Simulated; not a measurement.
# V_P (site 1) in CdP2 (Pna2_1), charge 0

Aim: the structure, spin and electronic states of V_P (site 1) in CdP2 (Pna2_1) with charge 0. The model is a cell of 24 host atoms with 1 P taken out.

Calculated with an electronic-structure code; plane-wave PAW DFT, LDA; relaxation and single points of a defect supercell.

**1. The structure**

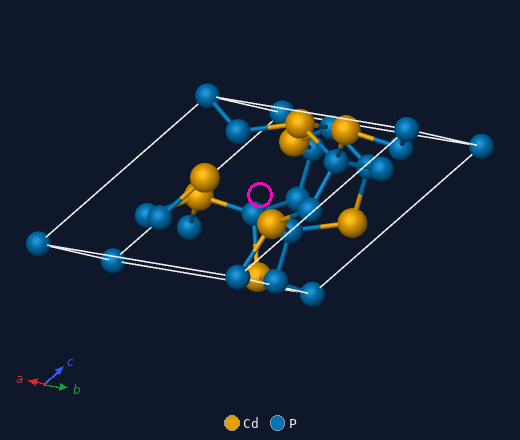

Start, viewed from a free direction; cadmium orange, phosphorus blue. A ring marks the centre wherever it is empty. Bonds to atoms that aren't drawn are left out. Some periodic images of atoms are drawn too.

The cell holds 23 atoms: 8 Cd and 15 P. Cell: a = 7.382 Å, b = 11.016 Å, c = 11.121 Å, α = 39.0°, β = 69.8°, γ = 71.3°. It derives from CdP2 (space group Pna2_1). Nearest the centre at fractional (0.417, 0.680, 0.314): P18 at 2.16 Å, P16 at 2.20 Å, Cd7 at 2.53 Å, Cd6 at 2.55 Å, P14 at 3.55 Å, P13 at 3.55 Å, Cd5 at 3.73 Å, Cd8 at 3.77 Å.

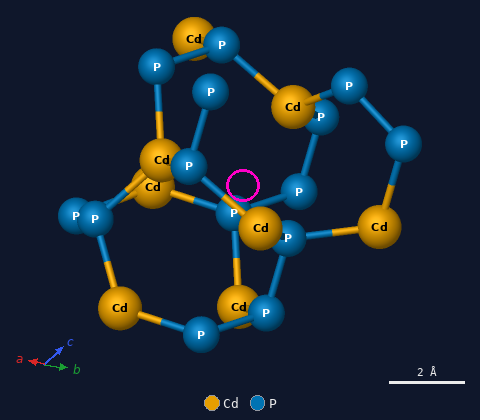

The atoms within 5 Å of the centre. A ring marks the centre wherever it is empty.

Known beforehand: the electronic dielectric constant, (9.62, 10.11, 10.42), and the static one, (11.36, 12.08, 11.43), from a response run on this crystal (DFPT, PBEsol) at that run's own cell.

The cell's shortest repeat is 7.4 Å.

The total moment is held at 1 μB.

**2. Geometry, LDA**

Each atom starts 0.05 Å or so off its site in a random direction. Forces are taken on a 2×2×2 shifted mesh. The electron count is odd, so at least one spin is unpaired; this run locks the moment at 1 μB.

Input file q0_M1.relax/input.yaml:

```yaml
crystal:
  lattice:
    - [0.0, 5.33006564, 5.10757188]
    - [9.7600382, 0.0, 5.10757188]
    - [9.7600382, 5.33006564, 0.0]
  atoms:
    - { symbol: Cd, position: [0.14968593, 0.09758943, 0.25002365] }
    - { symbol: Cd, position: [0.64968593, 0.59758943, 0.75002365] }
    - { symbol: Cd, position: [0.34758943, 0.39968593, 0.25270099] }
    - { symbol: Cd, position: [0.84758943, 0.89968593, 0.75270099] }
    - { symbol: Cd, position: [0.24997635, 0.99729901, 0.85031407] }
    - { symbol: Cd, position: [0.74997635, 0.49729901, 0.35031407] }
    - { symbol: Cd, position: [0.24729901, 0.49997635, 0.65241057] }
    - { symbol: Cd, position: [0.74729901, -2.365e-05, 0.15241057] }
    - { symbol: P, position: [0.16055721, 0.43626097, 0.06991528] }
    - { symbol: P, position: [0.66055721, 0.93626097, 0.56991528] }
    - { symbol: P, position: [0.18626097, 0.91055721, 0.58326655] }
    - { symbol: P, position: [0.68626097, 0.41055721, 0.08326655] }
    - { symbol: P, position: [0.43008472, 0.16673345, 0.83944279] }
    - { symbol: P, position: [0.93008472, 0.66673345, 0.33944279] }
    - { symbol: P, position: [0.41673345, 0.68008472, 0.31373903] }
    - { symbol: P, position: [0.91673345, 0.18008472, 0.81373903] }
    - { symbol: P, position: [0.42124363, 0.98196383, 0.14015491] }
    - { symbol: P, position: [0.92124363, 0.48196383, 0.64015491] }
    - { symbol: P, position: [0.23196383, 0.67124363, 0.20663763] }
    - { symbol: P, position: [0.73196383, 0.17124363, 0.70663763] }
    - { symbol: P, position: [0.35984509, 0.04336237, 0.57875637] }
    - { symbol: P, position: [0.85984509, 0.54336237, 0.07875637] }
    - { symbol: P, position: [0.29336237, 0.60984509, 0.76803617] }
    - { symbol: P, position: [0.79336237, 0.10984509, 0.26803617] }
  supercell: [1, 1, 1]
  defects: [{ vacancy: 14 }]
basis:
  ecutwfc: 420
  xc_grid: 2
hamiltonian:
  xc: lda
  pseudopotentials: { kind: paw, paw: { folder: soft_1 }, xc_functional: pbe }
kpoints:
  mp_grid: { grid: [2, 2, 2], shift: [0.5, 0.5, 0.5] }
magnetization:
  spin_polarized: true
  initial_magnetization: 1
  spin_locking: { lock_magnetization: hard }
scf:
  occupations: { method: fixed }
  max_iter: 80
output:
  forces: true
  charged_corrections:
    epsilon: [9.62, 10.11, 10.42]
    static_epsilon: [11.36, 12.08, 11.43]
relax:
  f_tol: 0.02
  max_steps: 80
  random_displacement: { amplitude: 0.05, seed: 3830 }
checkpoint:
  write: "../q0_M1.relax.run"
  compress: false
  write_wavefunctions: true
  write_every: 100000
```

Run with:

```
$ dft run input.yaml --threads 8 --pin off --max-ram 15073MiB --backend cpu --events-out ev --progress --plain --runs-dir out
```

Numbers of over 12 decimals in the logs are rounded to 6 here.

The log of the run:

```text
[... repeated set-up lines and file paths are left out, and long positions are rounded to six places ...]
Engine: dft, aarch64-unknown-linux-gnu
Pseudopotentials: kind: paw
Pseudopotential: Cd, paw, valence charge 20, recommended cutoff 420 eV (normal), soft_1/Cd.paw
Pseudopotential: P, paw, valence charge 5, recommended cutoff 420 eV (normal), soft_1/P.paw
Functional definition: SPW92
  exchange = slater_x
  correlation = pw_c
Crystal: 23 atoms, lattice volume = 531.409 Å³
Basis set: ecut = 420 eV, 10433 PW (Γ), exchange–correlation on 100×150×150 points (8 copies of the dense FFT grid, shifted against one another)
Bands: 142, of which v1, the nominal top of the filled ones, is band 118 counted from 1 (117 counted from 0)
Symmetry: 1 space group operations
k-points: 4 of 8 (time reversal used)
Non-local potential: Cd, projectors of the file, l = 0: 3, l = 1: 2, l = 2: 2, l = 3: 1
Non-local potential: P, projectors of the file, l = 0: 2, l = 1: 2, l = 2: 1
PAW form: soft (Blöchl's): semilocal exchange-correlation on the pseudo side does not see the compensation charge
PAW frozen core: Cd, regenerated for the run's functional, and the local potential with it (the file was generated under x = pbe(κ = 0.804, μ = 0.219515), c = pbe(β = 0.066725))
PAW frozen core: P, regenerated for the run's functional, and the local potential with it (the file was generated under x = pbe(κ = 0.804, μ = 0.219515), c = pbe(β = 0.066725))
PAW one-centre angular grid: Cd, 590 points (default); XC on 64 Gauss nodes
PAW one-centre angular grid: P, 110 points (default); XC on 64 Gauss nodes
Initial density: superposition of atomic densities (chi_scale 0.1, normalization cell)
Starting moments: Σ|m| = 1 μB on 23 of 23 sites
Initial wavefunctions: pseudopotential atomic-orbital guess
Functional: x = slater, c = lda
SCF iter   1: F=—  HF=-75837.997106 eV  |F-HF|=—  |Δ(HF+E_count)|=         —  Δρ=2.27e-2 (↑2.27e-2 ↓2.06e-2)  dr2=1.64e1  dr2_m=3.78e-2  M=1.000 μB ∫|m|=1.001 μB  β_m=0.30  ethr=3.10e-3  ⟨swp⟩=6.0  Hψ=4141  notcnv=0  defer=168
preconditioner: auto → Resta (q_TF=auto, 2.381 Å⁻¹)  ε∞=6.0  [insulator: Δε(μ)=0.323 eV  Ē_g=9.423 eV  n_scr=112 (ndim 8)  ℏωp=21.1 eV  f_vac=0.023  ε∞_Penn≈6.0]
spin=Collinear: Resta preconditioning applied to the charge; magnetization (m = ρ↑ − ρ↓) channel mixes plain (no charge-response kernel on spin).
SCF iter   2: F=—  HF=-75834.965451 eV  |F-HF|=—  |Δ(HF+E_count)|=    3.03e0  Δρ=1.47e-2 (↑1.47e-2 ↓1.36e-2)  dr2=6.76e0  dr2_m=2.26e-2  M=1.000 μB ∫|m|=1.002 μB  β_m=0.55  ethr=3.10e-3  ⟨swp⟩=3.0  Hψ=1854  notcnv=0  defer=174
SCF iter   3: F=—  HF=-75832.859898 eV  |F-HF|=—  |Δ(HF+E_count)|=    2.11e0  Δρ=3.54e-3 (↑3.54e-3 ↓3.45e-3)  dr2=2.91e-1  dr2_m=1.28e-3  M=1.000 μB ∫|m|=1.012 μB  β_m=0.59  ethr=2.88e-3  ⟨swp⟩=3.0  Hψ=1316  notcnv=0  defer=179
SCF iter   4: F=—  HF=-75832.836859 eV  |F-HF|=—  |Δ(HF+E_count)|=   2.30e-2  Δρ=1.25e-3 (↑1.20e-3 ↓1.25e-3)  dr2=4.10e-2  dr2_m=7.39e-5  M=1.000 μB ∫|m|=1.019 μB  β_m=0.77  ethr=1.24e-4  ⟨swp⟩=3.1  Hψ=2154  notcnv=0  defer=179
SCF iter   5: F=—  HF=-75832.832155 eV  |F-HF|=—  |Δ(HF+E_count)|=   4.70e-3  Δρ=3.81e-4 (↑3.54e-4 ↓3.81e-4)  dr2=5.40e-3  dr2_m=8.72e-6  M=1.000 μB ∫|m|=1.021 μB  β_m=0.82  ethr=1.75e-5  ⟨swp⟩=3.0  Hψ=1771  notcnv=0  defer=180
SCF iter   6: F=—  HF=-75832.831943 eV  |F-HF|=—  |Δ(HF+E_count)|=   2.12e-4  Δρ=1.25e-4 (↑1.22e-4 ↓1.25e-4)  dr2=6.29e-4  dr2_m=6.13e-7  M=1.000 μB ∫|m|=1.022 μB  β_m=0.90  ethr=2.30e-6  ⟨swp⟩=2.5  Hψ=1926  notcnv=0  defer=180
SCF iter   7: F=—  HF=-75832.832043 eV  |F-HF|=—  |Δ(HF+E_count)|=   1.00e-4  Δρ=5.34e-5 (↑5.34e-5 ↓5.20e-5)  dr2=8.21e-5  dr2_m=1.47e-7  M=1.000 μB ∫|m|=1.022 μB  β_m=0.93  ethr=2.67e-7  ⟨swp⟩=2.4  Hψ=1867  notcnv=0  defer=180
SCF iter   8: F=-75832.832037 eV  HF=-75832.832042 eV  |F-HF|=5.16e-6  |Δ(HF+E_count)|=   1.45e-6  Δρ=2.05e-5 (↑2.04e-5 ↓2.05e-5)  dr2=7.85e-6  dr2_m=6.91e-9  M=1.000 μB ∫|m|=1.022 μB  ethr=4.26e-9  ⟨swp⟩=3.2  Hψ=4386  notcnv=0
SCF 1 converged in 8 iterations: F = -75832.832037 eV  dr2 = 7.85e-6
  greatest PAW one-centre occupation: 1.001 electrons in one spin orbital (limit 2), on the Cd atom at site 0 (counted from 0), in its partial waves of l = 0
relax step   1: F+E_penalty+E_count = -75832.83203654 eV  Δ(F+E_penalty+E_count) = +0.000e0 eV  max|allowed force component| = 1.088e0 eV/Å  Δτ_max = 0.0000 Å  (8 SCF iters, dr2 threshold 1.00e-5 eV, accepted)
[... the SCF cycles and remarks between the steps are left out from here to the last step ...]
relax step   2: F+E_penalty+E_count = -75833.28575436 eV  Δ(F+E_penalty+E_count) = -4.537e-1 eV  max|allowed force component| = 3.620e-1 eV/Å  Δτ_max = 0.1948 Å  (5 SCF iters, dr2 threshold 7.39e-5 eV, accepted)
relax step   3: F+E_penalty+E_count = -75833.39852895 eV  Δ(F+E_penalty+E_count) = -1.128e-1 eV  max|allowed force component| = 1.672e-1 eV/Å  Δτ_max = 0.1848 Å  (6 SCF iters, dr2 threshold 8.19e-6 eV, accepted)
relax step   4: F+E_penalty+E_count = -75833.41166424 eV  Δ(F+E_penalty+E_count) = -1.314e-2 eV  max|allowed force component| = 8.156e-2 eV/Å  Δτ_max = 0.0476 Å  (5 SCF iters, dr2 threshold 3.10e-6 eV, accepted)
relax step   5: F+E_penalty+E_count = -75833.41450410 eV  Δ(F+E_penalty+E_count) = -2.840e-3 eV  max|allowed force component| = 2.766e-2 eV/Å  Δτ_max = 0.0330 Å  (5 SCF iters, dr2 threshold 1.42e-6 eV, accepted)
SCF iter   1: F=—  HF=-75833.415076 eV  |F-HF|=—  |Δ(HF+E_count)|=         —  Δρ=2.87e-4 (↑2.87e-4 ↓2.71e-4)  dr2=1.27e-3  dr2_m=8.75e-6  M=1.000 μB ∫|m|=1.013 μB  β_m=0.30  ethr=5.33e-6  ⟨swp⟩=6.9  Hψ=3013  notcnv=0  defer=180
SCF iter   2: F=—  HF=-75833.414893 eV  |F-HF|=—  |Δ(HF+E_count)|=   1.83e-4  Δρ=2.08e-4 (↑2.08e-4 ↓1.98e-4)  dr2=6.48e-4  dr2_m=4.55e-6  M=1.000 μB ∫|m|=1.013 μB  β_m=0.65  ethr=5.42e-7  ⟨swp⟩=2.0  Hψ=1455  notcnv=0  defer=180
SCF iter   3: F=—  HF=-75833.414756 eV  |F-HF|=—  |Δ(HF+E_count)|=   1.37e-4  Δρ=2.09e-5 (↑2.02e-5 ↓2.09e-5)  dr2=7.94e-6  dr2_m=2.43e-8  M=1.000 μB ∫|m|=1.012 μB  β_m=0.73  ethr=2.76e-7  ⟨swp⟩=2.1  Hψ=1572  notcnv=0  defer=180
SCF iter   4: F=—  HF=-75833.415118 eV  |F-HF|=—  |Δ(HF+E_count)|=   3.62e-4  Δρ=7.10e-6 (↑6.92e-6 ↓7.10e-6)  dr2=1.22e-6  dr2_m=2.47e-9  M=1.000 μB ∫|m|=1.012 μB  β_m=0.78  ethr=3.38e-9  ⟨swp⟩=2.6  Hψ=1861  notcnv=0  defer=180
SCF iter   5: F=—  HF=-75833.415118 eV  |F-HF|=—  |Δ(HF+E_count)|=   2.99e-8  Δρ=2.68e-6 (↑2.56e-6 ↓2.68e-6)  dr2=1.96e-7  dr2_m=2.73e-10  M=1.000 μB ∫|m|=1.012 μB  β_m=0.83  ethr=5.18e-10  ⟨swp⟩=2.0  Hψ=1734  notcnv=0  defer=180
SCF iter   6: F=-75833.415118 eV  HF=-75833.415118 eV  |F-HF|=7.39e-9  |Δ(HF+E_count)|=   5.79e-9  Δρ=9.84e-7 (↑9.84e-7 ↓9.62e-7)  dr2=2.61e-8  dr2_m=1.23e-11  M=1.000 μB ∫|m|=1.012 μB  ethr=4.26e-11  ⟨swp⟩=5.0  Hψ=3522  notcnv=0
SCF 6 converged in 6 iterations: F = -75833.415118 eV  dr2 = 2.61e-8
relax step   6: F+E_penalty+E_count = -75833.41511803 eV  Δ(F+E_penalty+E_count) = -6.139e-4 eV  max|allowed force component| = 9.596e-3 eV/Å  Δτ_max = 0.0146 Å  (6 SCF iters, accepted)
NSCF: frozen V_eff on 4 k-points
the band table was solved once a step of the walk had ended and its energy, with any forces and stress, was formed, with the checks that follow a solve (5547 applications of the Hamiltonian). They found nothing against the state; [...]
SCF converged after 6 iterations
Stability checked in part: among states of this total moment the steps that led to this state did not find it unstable. No probe was made; neither looks for a lower state of another moment (fixed_total_moment; see scf.lower_state_search)
Magnetization: 1.0000 μB (118.0000 up, 117.0000 down)
Absolute magnetization: 1.0150 μB (∫|ρ↑−ρ↓|, with the PAW one-centre terms)
Spin contamination: 0.0012 ħ² per cell (⟨S²⟩ above its minimum at these occupations)
Per-site moments (μB) at R_I (Å): [(0.011540, 1.034457), (0.00204488, 1.027526), (0.019064, 1.045285), [... 20 left out ...]
Free energy (F): -75833.415118 eV
Harris-Foulkes:  -75833.415118 eV  (|F-HF|=7.39e-9)
Internal energy: -75833.415118 eV  (E = F + TS)
E sigma→0 (E₀):  -75833.415118 eV
Fermi energy:    7.734038 (↑ 7.734038, ↓ 7.181272) eV
--- Per-component energies (eV) ---
  E_band       = -4089.763247
  E_kinetic    = 4562.163010
  E_local      = -34183.746538  (includes V_loc(G=0)·N_el)
  E_nonlocal   = 1509.512726
  E_hartree    = 15541.767661
  E_xc         = -2331.715037
  E_vxc        = -2492.730439  (∫ρ·V_xc dr)
  E_paw        = -39629.664826  (= ΣΔE_a)
  E_vpaw       = -4568.505259  (= ΣTr[D̂ρ^β])
  E_aug_tail   = 0.002274  (compensation charges beyond the density's cutoff)
  E_ewald      = -21309.627216
  E_core_change = 7.892829  (= ΣΔE_core)
  E_smearing   = -0.000000  (= −TS)
  E_closure    = 0.000000  (closes the sum)
  Σ components = -75833.415118   (vs F -75833.415118, Δ=0.00e0)
--- Forces (eV/Å), atoms counted from 1 ---
  atom   1  Cd     0.00157669     0.00210745     0.00087928
  atom   2  Cd     0.00037539    -0.00782691    -0.00249428
  atom   3  Cd    -0.00263532     0.00410633    -0.00233386
  atom   4  Cd     0.00242618    -0.00045510     0.00379527
  atom   5  Cd    -0.00083747    -0.00139779    -0.00226896
  atom   6  Cd     0.00405504     0.00537387     0.00111637
  atom   7  Cd     0.00118240     0.00108690     0.00627358
  atom   8  Cd    -0.00512634     0.00538472    -0.00959605
  atom   9  P     -0.00297147     0.00269165    -0.00076359
  atom  10  P     -0.00495741     0.00262997     0.00360021
  atom  11  P      0.00018392     0.00205048     0.00257800
  atom  12  P      0.00038735    -0.00306364    -0.00131025
  atom  13  P     -0.00026793    -0.00127811    -0.00374013
  atom  14  P     -0.00120261    -0.00474644    -0.00269146
  atom  15  P      0.00541439    -0.00544342    -0.00010432
  atom  16  P      0.00031460    -0.00096007     0.00412304
  atom  17  P      0.00169541     0.00174149     0.00180386
  atom  18  P      0.00499861     0.00037521    -0.00234953
  atom  19  P     -0.00541586    -0.00084271     0.00613821
  atom  20  P      0.00266625    -0.00129400    -0.00032744
  atom  21  P      0.00187121    -0.00024964    -0.00377526
  atom  22  P     -0.00406157    -0.00192286     0.00064225
  atom  23  P      0.00033102     0.00191765     0.00081528
  max |Σ_I F_I| component: 1.50e-5 eV/Å
--- Band table (eV; the first three rows and the last of 8) ---
  k-point 0 ↑: bands = ["-94.9903", "-94.9465", "-94.8035", "-94.7743", [... 134 left out ...] "11.7312", "11.8424", "11.9598", "12.0164"]
  k-point 1 ↑: bands = ["-94.9903", "-94.9465", "-94.8035", "-94.7743", [... 134 left out ...] "11.6945", "11.8208", "11.8947", "12.2127"]
  [... further k-points left out ...]
--- Relaxed structure (6 steps of the walk, 6 accepted, 0 SCFs on fresh bases) ---
  F+E_penalty+E_count = -75833.41511803 eV   max|allowed force component| = 9.596e-3 eV/Å
  atoms:
    - { symbol: Cd, position: [0.157056, 0.098722, 0.237549] }
    - { symbol: Cd, position: [0.648456, 0.598837, 0.751355] }
    - { symbol: Cd, position: [0.336806, 0.413336, 0.254079] }
    - { symbol: Cd, position: [0.845426, 0.905832, 0.745053] }
    - { symbol: Cd, position: [0.248892, 0.977526, 0.867606] }
    - { symbol: Cd, position: [0.803201, 0.476275, 0.353016] }
    - { symbol: Cd, position: [0.231782, 0.487309, 0.670019] }
    - { symbol: Cd, position: [0.728093, -0.002056, 0.155415] }
    - { symbol: P, position: [0.160745, 0.440346, 0.064346] }
    - { symbol: P, position: [0.655337, 0.940247, 0.566852] }
    - { symbol: P, position: [0.184216, 0.918724, 0.573518] }
    - { symbol: P, position: [0.676950, 0.409836, 0.086775] }
    - { symbol: P, position: [0.428631, 0.167384, 0.836815] }
    - { symbol: P, position: [0.942560, 0.671258, 0.334848] }
    - { symbol: P, position: [0.917412, 0.176138, 0.819606] }
    - { symbol: P, position: [0.414727, 0.958977, 0.144675] }
    - { symbol: P, position: [0.914513, 0.482388, 0.640065] }
    - { symbol: P, position: [0.253595, 0.671409, 0.232088] }
    - { symbol: P, position: [0.732162, 0.170621, 0.709942] }
    - { symbol: P, position: [0.353329, 0.046763, 0.578171] }
    - { symbol: P, position: [0.857449, 0.547357, 0.071232] }
    - { symbol: P, position: [0.293324, 0.618468, 0.760022] }
    - { symbol: P, position: [0.790096, 0.111235, 0.265654] }
```

It took 49 s on 8 threads of Arm Neoverse V2, shared host; peak memory 3 GiB; 6.3 min of CPU time.

Step by step:

```csv
step,energy less that of the first step (eV),largest force component (eV/Å)
1,0.0000,1.0876
2,-0.4537,0.3620
3,-0.5665,0.1672
4,-0.5796,0.0816
5,-0.5825,0.0277
6,-0.5831,0.0096
```

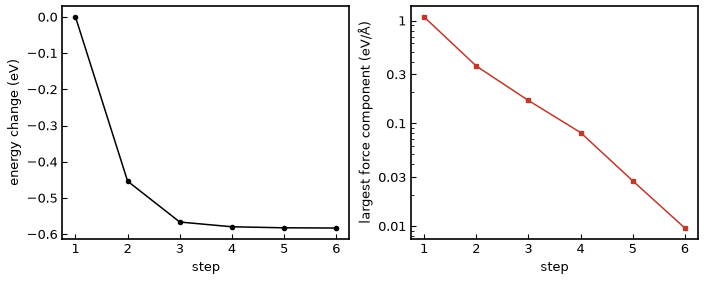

Energy and largest force along the relaxation.

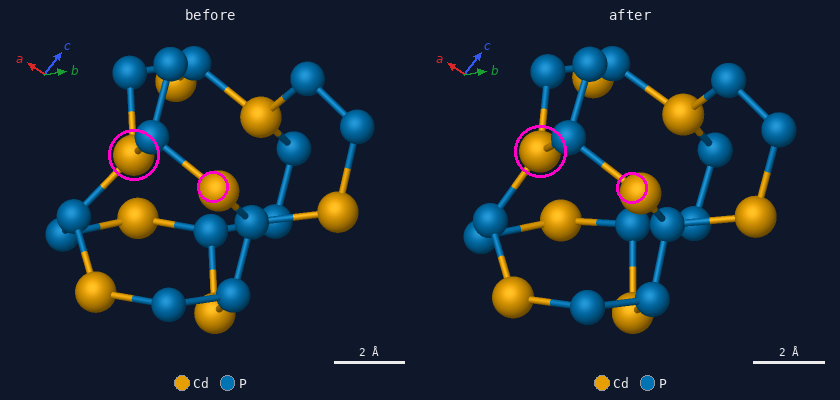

Before and after: the atoms that start within 5 Å of the centre. Cd6, which moves most, is ringed if it is among them. A ring with no atom in it marks the empty centre.

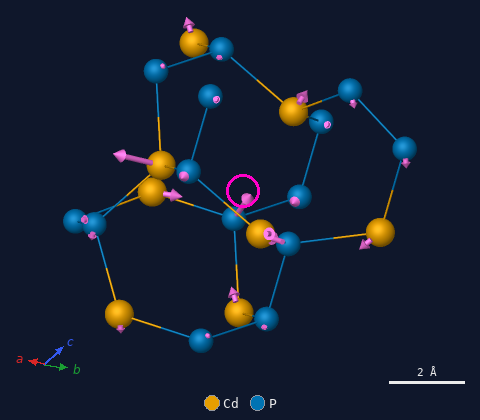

Displacements in the relaxation from the typed sites near the centre, exaggerated, the mean shift taken out; the longest in the cell stands for 0.38 Å. A ring marks the centre wherever it is empty.

The atoms that moved most (Å, from the sites as typed, ahead of the random displacement, the mean shift of all atoms taken out):

```csv
atom,dx,dy,dz,length
Cd6,-0.179,0.293,0.169,0.382
P18,0.250,0.245,0.116,0.369
P16,-0.180,-0.016,-0.146,0.233
Cd3,0.147,-0.056,0.019,0.158
Cd7,0.048,0.006,-0.140,0.148
Cd8,0.010,-0.092,-0.104,0.139
Cd5,-0.024,0.081,-0.102,0.132
Cd1,-0.110,-0.033,0.048,0.125
```

Final coordinates:

```xyz
23
Lattice="0.0000 5.3301 5.1076 9.7600 0.0000 5.1076 9.7600 5.3301 0.0000" Properties=species:S:1:pos:R:3 pbc="T T T"
Cd    3.2820    2.1033    1.3064
Cd   13.1779    7.4611    6.3706
Cd    6.5140    3.1495    3.8314
Cd   16.1127    8.4774    8.9447
Cd   18.0086    5.9510    6.2640
Cd    8.0939    6.1627    6.5350
Cd   11.2956    4.8067    3.6728
Cd    1.4968    4.7092    3.7083
P     4.9258    1.1998    3.0701
P    14.7093    6.5143    8.1496
P    14.5643    4.0388    5.6333
P     4.8469    4.0707    5.5508
P     9.8010    6.7449    3.0442
P     9.8196    6.8087    8.2427
P     9.7185    9.2584    5.5854
P    10.7717    2.9817    7.0163
P    10.9552    8.2860    7.1348
P     8.8182    2.5887    4.7245
P     8.5943    7.6865    4.6110
P     6.0994    4.9650    2.0435
P     6.0375    4.9499    7.1752
P    13.4541    5.6144    4.6570
P     3.6785    5.6272    4.6036
```

The largest force component ends at 0.0096 eV/Å, within the tolerance of 0.02 eV/Å. The energy fell by 0.58 eV, counted from the randomly displaced start.

Neighbours of the ideal centre at the end:

```csv
atom,distance (Å)
P18,1.803
P16,1.995
Cd7,2.665
Cd6,2.932
P14,3.454
P13,3.557
Cd5,3.641
Cd8,3.663
Cd3,3.720
```

[end of part 1 of 2]

[Logs are printed without paths, hosts, clocks, repeated set-up lines and the standing remarks that a program may print on its own settings, such as how far it seeks lower states.]

[Hosts, paths, dates, database ids (printed as entryN), source tags and the programs' standing remarks are cut or masked in the printed files.]

[A defect's name tells the site on which it was built; relaxed atoms can leave that site.]

[For some hosts the program warned that the k-mesh of the response run may be too coarse for force constants and the static dielectric constant; such warnings are not shown here.]
